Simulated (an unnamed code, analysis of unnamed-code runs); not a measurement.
# H adatom (on top) on monolayer As2S3, part 3 of 3

What does the H adatom (on top) do on monolayer As2S3: height, moment, energy and levels? Model: a cell of 30 host atoms with 1 H put in.

unnamed code; plane-wave PAW DFT, PBEsol; supercells relaxed in a periodic cell with vacuum, the primitive cell and the final single points with the Coulomb interaction cut along the normal.

So far. Step 4 (Band edges against the vacuum level): The band edges were searched for over the zone, on the density of this mesh. The valence top lies 5.78 eV and the conduction bottom 3.82 eV below the vacuum level: a gap of 1.96 eV. Step 5 (Relaxing the neutral defect): With the common shift of the atoms taken out, the largest displacement is 0.70 Å, and the sheet with its defect is 1.57 Å thicker than the perfect one.

### 6. Energies and states on the vacuum scale

Level of this step: plane-wave PAW DFT, PBEsol, Coulomb cut-off along the normal; single point of a defect in a monolayer on the structure relaxed with PBEsol (unnamed code).

Single points with the cut-off give energies without the images along the normal, and levels against the vacuum; the images in the plane remain.

The cell differs from the one that the last finished run ended in (c 22.000 → 37.000 Å).

Contents of q0_M1.point.pbesol/input.yaml:

```yaml
crystal:
  lattice:
    - [12.47271434, 0.07548953, 0.0]
    - [-0.06519543, 11.36740051, 0.0]
    - [0.0, 0.0, 37.0]
  atoms:
    - { symbol: As, position: [-0.00279023, -0.00346993, 0.48129024] }
    - { symbol: As, position: [0.16564908, 0.49698183, 0.51856062] }
[... 9 atom lines left out ...]
    - { symbol: As, position: [0.49340337, 0.50587375, 0.52178228] }
[... 3 atom lines left out ...]
    - { symbol: S, position: [0.60854017, 0.36707399, 0.544001] }
[... 5 atom lines left out ...]
    - { symbol: As, position: [0.82887766, 0.49430812, 0.51851352] }
[... 1 atom line left out ...]
    - { symbol: As, position: [0.68120226, 0.26576125, 0.46737188] }
[... 4 atom lines left out ...]
    - { symbol: S, position: [0.77393484, 0.14013841, 0.50328659] }
[... 1 atom line left out ...]
    - { symbol: H, position: [0.60746256, 0.42056672, 0.57705299] }
  periodic: [true, true, false]
basis:
  ecutwfc: 420
  xc_grid: 2
hamiltonian:
  xc: pbesol
kpoints:
  mp_grid: { grid: [1, 1, 1] }
magnetization:
  spin_polarized: true
  initial_magnetization: 1
  spin_locking: { lock_magnetization: hard }
scf:
  occupations: { method: fermi_dirac, width: 0.01 }
  max_iter: 60
output:
  forces: true
  eigenvalues: true
  eigenstates: { localisation: true }
  populations: true
  band_densities: [{ bands: [v1, v1] }, { bands: [c1, c1] }]
  dos: { e_range: [-4, 4], de: 0.05, method: smearing }
  write_density: true
  write_potential: true
  volumetric_format: npy
checkpoint:
  write: "../q0_M1.point.pbesol.run"
  compress: false
  write_wavefunctions: false
  write_every: 100000
```

Started as:

```sh
$ dft run input.yaml --threads 4 --pin off --max-ram 10362MiB --backend cpu --events-out ev --progress --plain --runs-dir out
```

Numbers of over 12 decimals in the logs are rounded to 6 here.

The program printed:

```text
[...]
Crystal: 31 atoms, lattice volume = 5246.129 Å³
Basis set: ecut = 420 eV, 102451 PW (Γ), exchange–correlation on 180×160×500 points (8 copies of the dense FFT grid, shifted against one another)
Bands: 176, of which v1, the nominal top of the filled ones, is band 145 counted from 1 (144 counted from 0)
Symmetry: 1 space group operations
[...]
k-points: 1
[...]
Starting moments: Σ|m| = 1 μB on 31 of 31 sites
[...]
SCF iter   1: F=—  HF=-73705.676436 eV  |F-HF|=—  |Δ(HF+E_count)|=         —  Δρ=7.18e-3 (↑7.03e-3 ↓7.18e-3)  dr2=1.32e1  dr2_m=8.21e-2  M=1.000 μB ∫|m|=1.027 μB  β_m=0.30  ethr=3.10e-3  ⟨swp⟩=8.5  Hψ=1475  notcnv=0  defer=15
[...]
SCF iter  16: F=-73702.234210 eV  HF=-73702.234210 eV  |F-HF|=2.07e-9  |Δ(HF+E_count)|=  6.26e-10  Δρ=6.14e-8 (↑5.70e-8 ↓6.14e-8)  dr2=1.79e-9  dr2_m=9.31e-11  M=1.000 μB ∫|m|=1.112 μB  ethr=1.21e-12  ⟨swp⟩=8.0  Hψ=1719  notcnv=0
SCF 1 converged in 16 iterations: F = -73702.234210 eV  dr2 = 1.79e-9
[...]
SCF converged after 16 iterations
[...]
Magnetization: 1.0000 μB (145.0000 up, 144.0000 down)
Absolute magnetization: 1.1102 μB (∫|ρ↑−ρ↓|, with the PAW one-centre terms)
[...]
Per-site moments (μB) at R_I (Å): [(0.00126967, 0.929934), (0.000497627, 0.929037), (0.000561424, 0.928154), [... 28 left out ...]
Free energy (F): -73702.234210 eV
[...]
Internal energy: -73702.234210 eV  (E = F + TS)
E sigma→0 (E₀):  -73702.234210 eV
Fermi energy:    -4.587403 (↑ -4.210154, ↓ -5.046525) eV
[...]
--- Forces (eV/Å), atoms counted from 1 ---
  atom   1  As     0.00146045    -0.00388624    -0.00162267
  atom   2  As    -0.01014514    -0.00027639     0.00212326
  [... 9 atoms left out ...]
  atom  12  As    -0.01626859     0.00927875    -0.01181236
  [... 3 atoms left out ...]
  atom  16  S      0.01311482    -0.01788599    -0.00658314
  [... 1 atom left out ...]
  atom  18  S      0.00619791     0.00371197     0.00920113
  atom  19  S     -0.00252980    -0.00078409    -0.00717844
  atom  20  S     -0.00423645    -0.00228761    -0.00039918
  [... 1 atom left out ...]
  atom  22  As     0.00039051    -0.00298125    -0.00698069
  [... 1 atom left out ...]
  atom  24  As    -0.01806586     0.00131842     0.00060352
  [... 1 atom left out ...]
  atom  26  S      0.00060060    -0.00610854     0.00508509
  [... 2 atoms left out ...]
  atom  29  S      0.01055526    -0.00305561     0.00460025
  [... 1 atom left out ...]
  atom  31  H      0.00638683     0.00543322     0.00054944
  max |Σ_I F_I| component: 2.70e-5 eV/Å
--- Band table (eV) ---
[...]
° read free of the cell's end (the report's vacuum.weakly_bound_levels)
--- Löwdin populations: 31 sites ---
  site symbol       q [e]    m [muB]
     0     As     14.5640     0.0044
     1     As     14.5680     0.0009
  [... 9 atoms left out ...]
    11     As     14.5636     0.0034
  [... 3 atoms left out ...]
    15      S      6.1557     0.0243
  [... 1 atom left out ...]
    17      S      6.1563     0.0295
    18      S      6.1870     0.0038
    19      S      6.1937     0.0006
  [... 1 atom left out ...]
    21     As     14.5858     0.0716
  [... 1 atom left out ...]
    23     As     14.7802     0.5973
  [... 1 atom left out ...]
    25      S      6.1755     0.0005
  [... 2 atoms left out ...]
    28      S      6.1472     0.1043
  [... 1 atom left out ...]
    30      H      0.8510     0.0159
  spilling = 0.006888 (of n_electrons = 289.000000)
--- Band densities, each state counted as filled ---
  window                                       electrons  max residual (eV)  cut levels
  bands: [v1, v1]                    1.000000 + 1.000000             2.3e-4           0
  bands: [c1, c1]                    1.000000 + 1.000000             2.5e-4           0
```

Elapsed: 1.9 min, on 4 threads of Arm Neoverse V1, shared host; peak memory 5.8 GiB; 7.3 min of CPU time.

With the cut-off the largest force on the relaxed structure is 0.023 eV/Å, so the structure stays at rest.

States next to the filling edge at the first k-point, on the run's own zero (eigenstates.tsv). The participation number counts the atoms that a state is spread over, of 31; bands count from 0.

```tsv
spin	band	energy (eV)	occupation	participation	largest share on	share
down	138	-6.161	1.00	12.3	S15	0.20
down	139	-6.142	1.00	13.9	S7	0.15
down	140	-6.125	1.00	14.8	S17	0.13
down	141	-5.994	1.00	22.2	S10	0.08
down	142	-5.848	1.00	20.6	S20	0.07
down	143	-5.767	1.00	20.7	S16	0.08
down	144	-4.326	0.00	5.0	As24	0.42
down	145	-3.531	0.00	21.9	As3	0.08
down	146	-3.244	0.00	23.8	As13	0.07
down	147	-3.188	0.00	23.8	As23	0.07
down	148	-3.092	0.00	25.5	As2	0.06
up	139	-6.156	1.00	15.6	S27	0.13
up	140	-6.144	1.00	16.8	S5	0.12
up	141	-6.005	1.00	21.9	S10	0.09
up	142	-5.869	1.00	20.2	S20	0.08
up	143	-5.786	1.00	20.6	S20	0.08
up	144	-4.849	1.00	4.8	As24	0.42
up	145	-3.571	0.00	22.6	As3	0.07
up	146	-3.276	0.00	22.9	As22	0.08
up	147	-3.202	0.00	24.0	As23	0.07
up	148	-3.105	0.00	25.0	As14	0.07
up	149	-3.084	0.00	15.1	As21	0.13
```

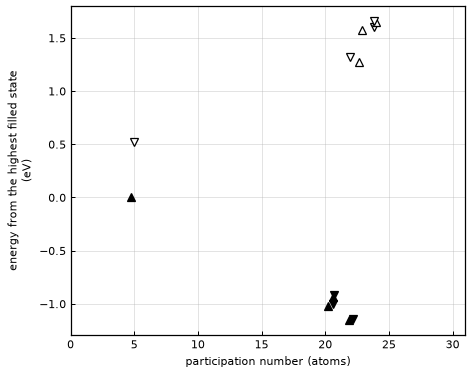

States next to the filling edge at the first k-point: energy against spread. Filled marks are occupied, open marks empty; triangles up and down are the spins.

Under PBEsol at the zone centre alone, the highest filled state is spin up, spread over 5 of 31 atoms, and the lowest empty one, 0.52 eV above it, is spin down, spread over 5 of 31 atoms.

Löwdin populations of the atoms near the centre, and their excess over far atoms of the same element, which can also hold differences between inequivalent host sites (the log counts sites from 0):

```tsv
atom	distance from the centre (Å)	electrons	excess
H31	0.70	0.851	-
S16	1.01	6.156	-0.026
As12	2.90	14.564	-0.003
As22	3.59	14.586	0.019
S29	4.06	6.147	-0.034
As24	4.07	14.780	0.213
S19	4.12	6.187	0.005
S20	4.28	6.194	0.012
```

The largest moments in the atoms' spheres: As24 0.20, S29 0.06, As22 0.03, S28 0.02, S18 0.02, S25 0.01 μB.

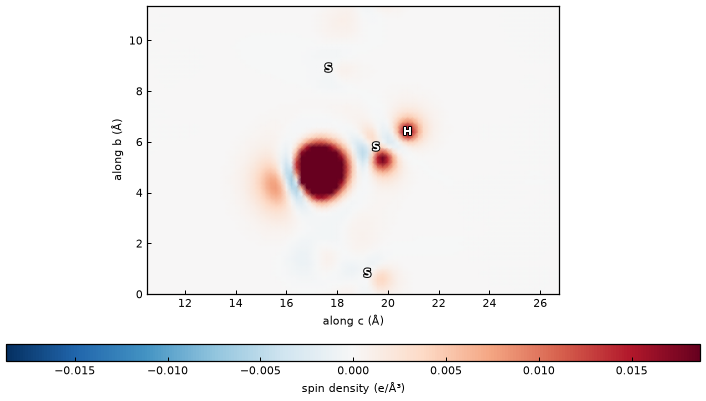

Spin density in the cb plane at fractional x = 0.618, through the centre, with atoms of S and H within 0.45 Å of it. The far vacuum is left out of the map.

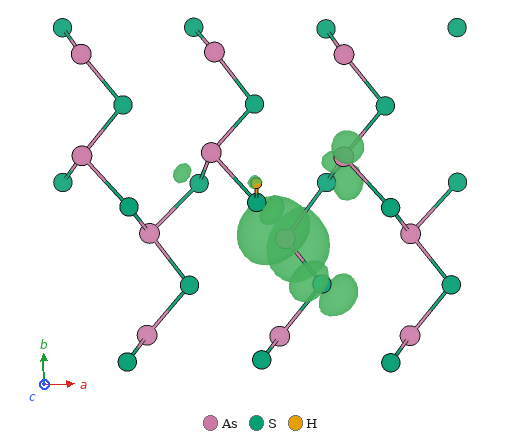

Surfaces of spin density = ±0.017 e/Å³, which hold about 50 % of the integral of its size. The two colours are the two signs. Bonds to atoms that aren't drawn are left out.

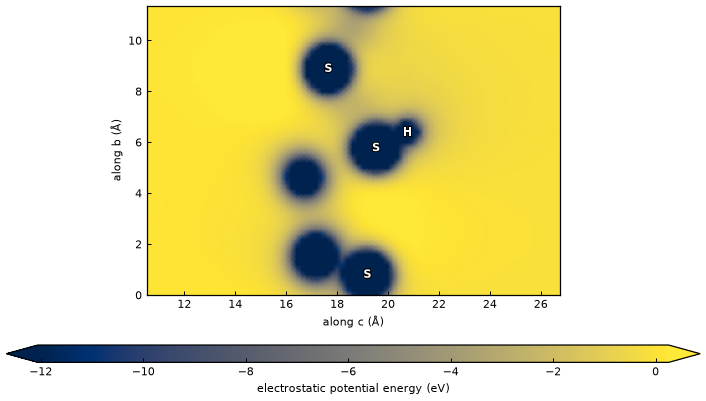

Electrostatic potential energy in the cb plane at fractional x = 0.618, through the centre, with atoms of S and H within 0.45 Å of it. With pseudopotentials it is smooth inside the atoms' cores, unlike the true potential. The far vacuum is left out of the map.

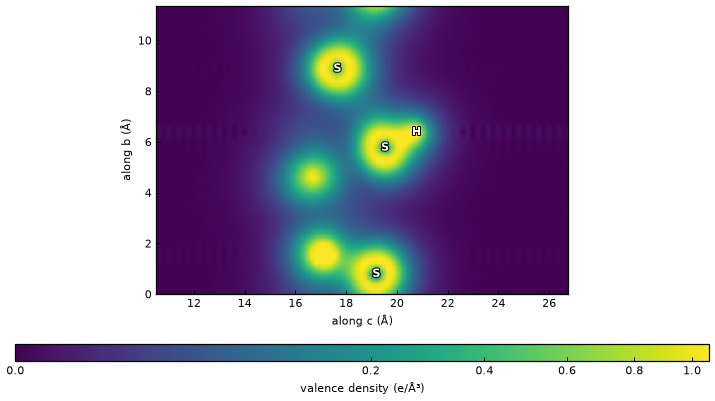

Valence density in the cb plane at fractional x = 0.618, through the centre, with atoms of S and H within 0.45 Å of it. It is the smooth field of the valence electrons, not physical close to the nuclei. The colour scale is stretched toward low values. The far vacuum is left out of the map.

Formation energy from total energies, with H (H2 molecule) as references:

```tsv
total moment (μB)	formation energy (eV)
1	0.79
```

Levels in the gap that spread over about a quarter of the atoms at most (wider ones, and those within about 0.1 eV of an edge, are left out):

```tsv
spin	occupation	above the perfect sheet's valence top (eV)	atoms it spreads over
down	0.00	1.46	5.0
up	1.00	0.93	4.8
```

### 7. Summary of results

```json
{
 "valence top of the perfect sheet below vacuum": "5.78 eV",
 "gap of the perfect sheet (PBEsol)": "1.96 eV",
 "largest displacement, common shift taken out": "0.70 Å",
 "height of the adatom over the sheet's highest atom": "1.22 Å",
 "shortest bond of the adatom": "S 1.37 Å",
 "formation energy, elements as references (PBEsol)": "0.79 eV",
 "moment of the lowest state among those obtained": "1 μB",
 "levels over 0.1 eV inside the gap, on about a quarter of the atoms or fewer": "2"
}
```

What this shows: Under PBEsol the neutral adatom costs 0.79 eV against the perfect sheet and the elements' reference phases, with the moment held at 1 μB, the only one obtained. A positive value against the bulk element means that adatoms would rather gather into the element's own phase than spread over the sheet. 2 localised Kohn–Sham levels lie inside the gap, counting those on about a quarter of the atoms or fewer and clear of the band edges; the highest filled one is 0.93 eV above the valence top; the lowest empty one is 0.51 eV below the conduction bottom. What this leaves open: the images lie 11.4 Å apart in the plane; semilocal functionals make the gap too small and spread bound carriers; Kohn–Sham levels are not transition levels, and excitons, strong in sheets, are left out; a free-standing sheet, no substrate.

[Logs are printed without paths, hosts, clocks, repeated set-up lines and the standing remarks that a program may print on its own settings, such as how far it seeks lower states.]

[Hosts, paths, dates, database ids (printed as entryN), source tags and the programs' standing remarks are cut or masked in the printed files.]

[Maps of the electrostatic potential energy from the unnamed code leave out the sawtooth potential of an applied field or a dipole correction, so their vacuum need not be flat.]
